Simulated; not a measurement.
# AlFe₃: density of states by spin

AlFe₃ (space group Fm3̄m, No. 225); a = 5.774 Å. Computed with r²SCAN (a plane-wave cutoff of 500 eV and 10 × 10 × 10 k-points); the density of states was taken on 14 × 14 × 14 k-points. Moments: Fe 2.6 μB, all in one direction. Other orders can lie lower.

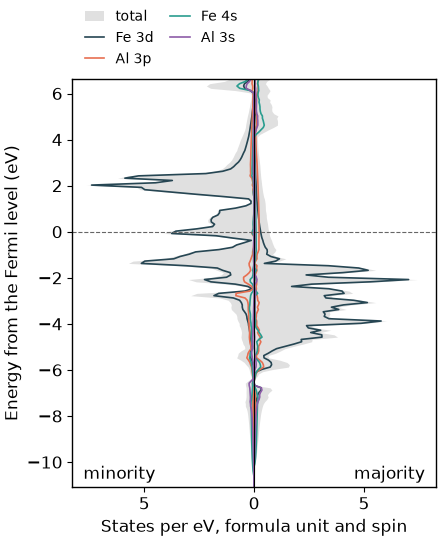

Filled majority states outnumber filled minority ones by 7.40 per formula unit: that is the net spin moment in μB. At the Fermi level the two spins have 0.67 (majority) and 3.9 (minority) states per eV and formula unit. Minority states prevail there. Averaged over filled and empty states, the Fe 3d states of the two spins are centred at −2.9 and 0.4 eV, an exchange splitting of 3.3 eV. r²SCAN tends to exaggerate moments in metals, and gives one to some in which none is measured.

The run says nothing on whether this crystal structure is the stable one.

Measured cost: 13 s on 4 threads of Intel Xeon Platinum 8559C (Emerald Rapids), shared host (SCF, states at listed k-points, bands and DOS, r2SCAN, spin-polarised, AlFe3, 4 atoms, k-mesh 10×10×10, cutoff 500 eV, dense mesh 14×14×14).
